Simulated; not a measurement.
# H₃O (doublet): one geometry, many settings at distance O1–H3 along a hydrogen transfer = 1.024 Å

What do other methods and options give for H₃O (doublet) at this geometry, and how long do they take?

Computed with an electronic-structure code, Gaussian basis. Level: the settings change from run to run.

32 further runs of the same task are left out: 2 that didn't finish, 30 set aside as unsound or not needed.

**1. The geometry**

The geometry derives from fragments relaxed apart (PBE0/def2-TZVP) and kept rigid, so it is no stationary point. A hydrogen atom is moved between rigid fragments.

4 atoms, charge 0, spin multiplicity 2.

Atoms are counted from 1 here; the program's logs count them from 0.

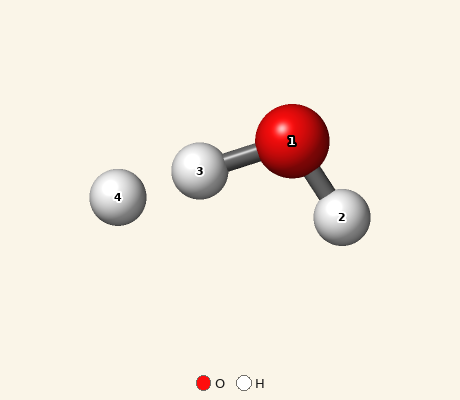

The structure; oxygen red, hydrogen white; atoms are numbered from 1 in the order of the file.

**2. MRCISD+Q(relaxed)(3,5)/6-31G**

in.yaml reads:

```yaml
crystal:
  periodic: [false, false, false]
  atoms:
    - {symbol: O, position_ang: [-0.143360, -0.049094, 0.000000]}
    - {symbol: H, position_ang: [-0.392670, 0.877481, 0.000000]}
    - {symbol: H, position_ang: [0.880640, -0.049094, 0.000000]}
    - {symbol: H, position_ang: [1.787640, -0.049094, 0.000000]}
basis:
  gaussian: {orbitals: 6-31G}
magnetization: {spin_polarized: false, initial_magnetization: 1}
hamiltonian: {pseudopotentials: {relativity: scalar}}
correlation: {method: fic_mrcisd_q_relaxed, electrons: all, active_space: {window: {electrons: 3, orbitals: 5}}}
```

Run with:

```console
$ dft run in.yaml --threads 1 --pin off --events-out ev --progress --plain --max-ram 2393MiB
```

The program printed:

```text
Functional definition: HF
  name "HF"
  cite "Fock, Z. Phys. 61, 126 (1930) doi:10.1007/BF01340294"
  parent pbe
  exchange = exact_x
  correlation = 0
171 factors; integrals over basis functions are off by at most 6.4e-4 eV
mean field evaluation 1: about -2079.5005 eV, gradient 2.7e1 eV
mean field evaluation 2: about -2079.5026 eV, gradient 2.7e1 eV
mean field evaluation 4: about -2081.1702 eV, gradient 2.1e0 eV
mean field evaluation 8: about -2081.2149 eV, gradient 8.8e-2 eV
mean field evaluation 16: about -2078.8743 eV, gradient 2.5e0 eV
mean field evaluation 32: about -2078.8967 eV, gradient 6.0e-4 eV
mean field -2081.21495670 eV, -76.4832389604 hartree, gradient 1.4e-6 eV, S^2 0.750000; 3 other end points of the search recorded, 0 dependent functions left out
reference -2081.21495670 eV, -76.4832389604 hartree; 6, 5 occupied and 9, 10 virtual orbitals, 171 factors
state -2082.16874825 eV, -76.5182901534 hartree
contracted CI cycle   1: correlation 0.00000000 eV, 0.0000000000 hartree, residual 1.74e1 eV
contracted CI cycle   2: correlation -2.86535583 eV, -0.1052998847 hartree, residual 3.21e0 eV
contracted CI cycle   3: correlation -2.99774309 eV, -0.1101650265 hartree, residual 1.10e0 eV
contracted CI cycle   4: correlation -3.01395527 eV, -0.1107608133 hartree, residual 3.53e-1 eV
contracted CI cycle   5: correlation -3.01574452 eV, -0.1108265671 hartree, residual 1.20e-1 eV
contracted CI cycle   6: correlation -3.01596994 eV, -0.1108348512 hartree, residual 4.80e-2 eV
contracted CI cycle   7: correlation -3.01600756 eV, -0.1108362336 hartree, residual 1.83e-2 eV
contracted CI cycle   8: correlation -3.01601291 eV, -0.1108364302 hartree, residual 7.19e-3 eV
contracted CI cycle   9: correlation -3.01601376 eV, -0.1108364612 hartree, residual 2.79e-3 eV
contracted CI cycle  10: correlation -3.01601388 eV, -0.1108364658 hartree, residual 1.17e-3 eV
state -2082.16874825 eV, -76.5182901534 hartree; corrected -2085.29343651 eV, -76.6331203292 hartree
Total energy: -2085.29343651 eV, -76.6331203292 hartree
Relativity: scalar
```

It took 0.72 s on 1 thread of AMD EPYC 7R43, shared host.

From the report: 50 determinants; active occupations 1.97, 1.00, 0.02, 0.00, 0.00.

**3. HF/def2-SVP**

in.yaml reads:

```yaml
crystal:
  periodic: [false, false, false]
  atoms:
    - {symbol: O, position_ang: [-0.143360, -0.049094, 0.000000]}
    - {symbol: H, position_ang: [-0.392670, 0.877481, 0.000000]}
    - {symbol: H, position_ang: [0.880640, -0.049094, 0.000000]}
    - {symbol: H, position_ang: [1.787640, -0.049094, 0.000000]}
basis:
  gaussian: {orbitals: def2-SVP}
magnetization: {spin_polarized: true, initial_magnetization: 1}
hamiltonian: {xc: hf}
output: {forces: true, orbitals: {seedname: orbitals}}
```

The command is unchanged.

The program printed:

```text
Functional definition: HF
  name "HF"
  cite "Fock, Z. Phys. 61, 126 (1930) doi:10.1007/BF01340294"
  parent pbe
  exchange = exact_x
  correlation = 0
284 factors; integrals over basis functions are off by at most 1.4e-3 eV
mean field evaluation 1: about -2077.4974 eV, gradient 2.0e1 eV
mean field evaluation 2: about -2077.4979 eV, gradient 2.0e1 eV
mean field evaluation 4: about -2079.3488 eV, gradient 2.1e0 eV
mean field evaluation 8: about -2079.3944 eV, gradient 1.5e-3 eV
mean field -2079.39437422 eV, -76.4163337884 hartree, gradient 1.6e-5 eV, S^2 0.768658; 0 other end points of the search recorded, 0 dependent functions left out
the calculation of the forces begins
reference -2079.39437422 eV, -76.4163337884 hartree; 6, 5 occupied and 23, 24 virtual orbitals, 284 factors
Total energy: -2079.39437422 eV, -76.4163337884 hartree
Atom 0 at    -0.143360    -0.049094     0.000000 Å, force    -0.969686     0.459784     0.000000 eV/Å
Atom 1 at    -0.392670     0.877481     0.000000 Å, force     0.364553    -0.565243     0.000000 eV/Å
Atom 2 at     0.880640    -0.049094     0.000000 Å, force    -2.523595     0.007470    -0.000000 eV/Å
Atom 3 at     1.787640    -0.049094     0.000000 Å, force     3.128728     0.097988     0.000000 eV/Å
Dipole moment:     0.188128     0.349817    -0.000000 e Å
```

It took 0.18 s on 1 thread of AMD EPYC 7R43, shared host.

From the report: ⟨S²⟩ of the determinant 0.769 (pure doublet: 0.75).

**4. BCCD(T) on ROHF/6-31G**

Edit in.yaml of step 3 so:

```diff
@@ -8,5 +8,5 @@
 basis:
-  gaussian: {orbitals: def2-SVP}
-magnetization: {spin_polarized: true, initial_magnetization: 1}
-hamiltonian: {xc: hf}
-output: {forces: true, orbitals: {seedname: orbitals}}
+  gaussian: {orbitals: 6-31G, fitting: {mean_field: def2-universal-jkfit}}
+magnetization: {spin_polarized: false, initial_magnetization: 1}
+correlation: {method: bccd_t, electrons: outside_noble_gas}
+accuracy: high
```

The command is unchanged.

The program printed:

```text
Functional definition: HF
  name "HF"
  cite "Fock, Z. Phys. 61, 126 (1930) doi:10.1007/BF01340294"
  parent pbe
  exchange = exact_x
  correlation = 0
131 factors; integrals over basis functions are off by at most 6.0e-2 eV
mean field evaluation 1: about -2078.1744 eV, gradient 2.7e1 eV
mean field evaluation 2: about -2079.0520 eV, gradient 1.9e1 eV
mean field evaluation 4: about -2079.8714 eV, gradient 7.7e-1 eV
mean field evaluation 8: about -2079.8858 eV, gradient 2.8e-8 eV
mean field evaluation 16: about -2077.5369 eV, gradient 2.5e0 eV
mean field evaluation 32: about -2077.5596 eV, gradient 4.3e-2 eV
mean field -2079.88582989 eV, -76.4343944511 hartree, gradient 2.8e-8 eV, S^2 0.750000; 3 other end points of the search recorded, 0 dependent functions left out
mean field evaluation 64: about -2078.2578 eV, gradient 2.0e1 eV
determinant -2079.88582989 eV, -76.4343944511 hartree, with singles and doubles -2083.90546357 eV, -76.5821132645 hartree
determinant -2077.55960106 eV, -76.3489071184 hartree, with singles and doubles -2080.84794120 eV, -76.4697513897 hartree
1 core orbitals not correlated: weight in the atoms' cores, before any rotation towards them, 1.000 or more for the frozen orbitals, at most 0.000 for the correlated occupied ones
reference -2079.88582989 eV, -76.4343944511 hartree; 5, 4 occupied and 9, 10 virtual orbitals, 131 factors
second order -3.71039972 eV of doubles, -0.09638173 eV of singles
cycle   1  -4.02087322 eV  change   -1.2e-3 eV  update   6.7e-3
cycle   2  -4.01909000 eV  change    1.8e-3 eV  update   2.7e-3
cycle   3  -4.01759197 eV  change    1.5e-3 eV  update   1.3e-3
cycle   4  -4.01712574 eV  change    4.7e-4 eV  update   4.4e-4
cycle   5  -4.01732770 eV  change   -2.0e-4 eV  update   1.7e-4
cycle   6  -4.01736388 eV  change   -3.6e-5 eV  update   7.5e-5
cycle   7  -4.01736697 eV  change   -3.1e-6 eV  update   2.2e-5
cycle   8  -4.01737179 eV  change   -4.8e-6 eV  update   7.9e-6
cycle   9  -4.01737102 eV  change    7.7e-7 eV  update   2.8e-6
cycle  10  -4.01737009 eV  change    9.3e-7 eV  update   8.9e-7
cycle  11  -4.01737007 eV  change    2.4e-8 eV  update   2.9e-7
cycle  12  -4.01736988 eV  change    1.8e-7 eV  update   1.0e-7
cycle  13  -4.01736989 eV  change  -6.5e-10 eV  update   4.0e-8
cycle  14  -4.01736985 eV  change    3.1e-8 eV  update   2.2e-8
cycle  15  -4.01736987 eV  change   -1.4e-8 eV  update   1.4e-8
cycle  16  -4.01736997 eV  change   -1.0e-7 eV  update   3.6e-8
cycle  17  -4.01736997 eV  change    2.3e-9 eV  update   1.4e-8
cycle  18  -4.01736998 eV  change   -5.3e-9 eV  update   5.7e-9
cycle  19  -4.01736998 eV  change   -2.5e-9 eV  update   2.3e-9
cycle  20  -4.01736998 eV  change   1.4e-10 eV  update  9.2e-10
cycle  21  -4.01736998 eV  change  -3.1e-10 eV  update  3.7e-10
perturbative correction -0.04252054 eV, -0.0015626011 hartree
Total energy: -2083.94572041 eV, -76.5835926759 hartree
```

It took 0.57 s on 1 thread of AMD EPYC 7R43, shared host.

From the report: correlation -4.0599 eV; largest double amplitude 0.05.

**5. BCCD(T) on ROHF/aug-cc-pVDZ**

Edit in.yaml of step 4 so:

```diff
@@ -8,3 +8,3 @@
 basis:
-  gaussian: {orbitals: 6-31G, fitting: {mean_field: def2-universal-jkfit}}
+  gaussian: {orbitals: aug-cc-pVDZ}
 magnetization: {spin_polarized: false, initial_magnetization: 1}
@@ -12 +12,2 @@
 accuracy: high
+scf: {lower_state_search: full}
```

Same command.

The program printed:

```text
Functional definition: HF
  name "HF"
  cite "Fock, Z. Phys. 61, 126 (1930) doi:10.1007/BF01340294"
  parent pbe
  exchange = exact_x
  correlation = 0
902 factors; integrals over basis functions are off by at most 3.5e-9 eV
mean field evaluation 1: about -2079.2836 eV, gradient 3.0e1 eV
mean field evaluation 2: about -2079.2840 eV, gradient 3.0e1 eV
mean field evaluation 4: about -2081.3414 eV, gradient 2.7e0 eV
mean field evaluation 8: about -2081.4183 eV, gradient 1.6e-1 eV
mean field evaluation 16: about -2080.0916 eV, gradient 2.4e1 eV
mean field evaluation 32: about -2079.6576 eV, gradient 3.3e0 eV
mean field evaluation 64: about -2078.3712 eV, gradient 1.3e1 eV
mean field evaluation 96: about -2078.8903 eV, gradient 1.2e-1 eV
mean field evaluation 128: about -2081.4185 eV, gradient 2.5e-4 eV
mean field evaluation 160: about -2072.2511 eV, gradient 2.6e0 eV
mean field -2081.41854749 eV, -76.4907207842 hartree, gradient 1.2e-8 eV, S^2 0.750000; 7 other end points of the search recorded, 0 dependent functions left out
mean field evaluation 192: about -2081.5965 eV, gradient 2.4e-4 eV
determinant -2081.41854749 eV, -76.4907207842 hartree, with singles and doubles -2088.12439877 eV, -76.7371562732 hartree
determinant -2078.89039631 eV, -76.3978129418 hartree, with singles and doubles -2084.97089998 eV, -76.6212673303 hartree
1 core orbitals not correlated: weight in the atoms' cores, before any rotation towards them, 1.000 or more for the frozen orbitals, at most 0.000 for the correlated occupied ones
reference -2081.41854749 eV, -76.4907207842 hartree; 5, 4 occupied and 44, 45 virtual orbitals, 902 factors
second order -6.37047498 eV of doubles, -0.08353487 eV of singles
cycle   1  -6.68642730 eV  change   -2.3e-1 eV  update   1.9e-2
cycle   2  -6.69937110 eV  change   -1.3e-2 eV  update   5.4e-3
cycle   3  -6.69770984 eV  change    1.7e-3 eV  update   2.9e-3
cycle   4  -6.69736562 eV  change    3.4e-4 eV  update   1.3e-3
cycle   5  -6.69741097 eV  change   -4.5e-5 eV  update   6.3e-4
cycle   6  -6.69761269 eV  change   -2.0e-4 eV  update   2.9e-4
cycle   7  -6.69762269 eV  change   -1.0e-5 eV  update   1.2e-4
cycle   8  -6.69767154 eV  change   -4.9e-5 eV  update   4.1e-5
cycle   9  -6.69766060 eV  change    1.1e-5 eV  update   1.6e-5
cycle  10  -6.69765915 eV  change    1.5e-6 eV  update   6.0e-6
cycle  11  -6.69765957 eV  change   -4.2e-7 eV  update   2.4e-6
cycle  12  -6.69765890 eV  change    6.7e-7 eV  update   8.6e-7
cycle  13  -6.69765906 eV  change   -1.5e-7 eV  update   3.2e-7
cycle  14  -6.69765895 eV  change    1.1e-7 eV  update   1.2e-7
cycle  15  -6.69765896 eV  change   -8.3e-9 eV  update   5.1e-8
cycle  16  -6.69765894 eV  change    2.1e-8 eV  update   2.7e-8
cycle  17  -6.69765882 eV  change    1.2e-7 eV  update   6.3e-8
cycle  18  -6.69765882 eV  change    1.9e-9 eV  update   1.6e-8
cycle  19  -6.69765882 eV  change    4.4e-9 eV  update   6.3e-9
cycle  20  -6.69765882 eV  change    2.1e-9 eV  update   2.5e-9
cycle  21  -6.69765882 eV  change  -4.0e-10 eV  update   1.1e-9
cycle  22  -6.69765882 eV  change  -8.8e-13 eV  update  5.4e-10
perturbative correction -0.18688278 eV, -0.0068678155 hartree
Total energy: -2088.30308909 eV, -76.7437230213 hartree
```

Run time: 5.5 s. Hardware: 1 thread of AMD EPYC 7R43, shared host; peak memory 0.28 GiB.

From the report: correlation -6.8845 eV; largest double amplitude 0.03.

**6. The runs in one table**

Where basis and cores are those of an earlier FCI/6-31G run (-2083.9633 eV), and the state is the same kind, the miss against it is given.

```
                                        level         correlated  functions  energy (eV)  from FCI (meV)    time
MRCISD+Q(relaxed)(3,5)/6-31G (relativity set)                all         15   -2085.2934                  0.72 s
                                  HF/def2-SVP                            29   -2079.3944                  0.18 s
                        BCCD(T) on ROHF/6-31G  outside noble gas         15   -2083.9457            17.6  0.57 s
                  BCCD(T) on ROHF/aug-cc-pVDZ  outside noble gas         50   -2088.3031                   5.5 s
```

**7. Summary of results**

| quantity | value |
| --- | --- |
| runs | 4 |
| quickest | HF/def2-SVP, 0.18 s |
| slowest | BCCD(T) on ROHF/aug-cc-pVDZ, 5.5 s |

**Reading.** Total energies in different bases, with other cores or another treatment of relativity can't be set against each other. BCCD(T) on ROHF/aug-cc-pVDZ took 31 times as long as HF/def2-SVP; the jobs differ in more than the method.
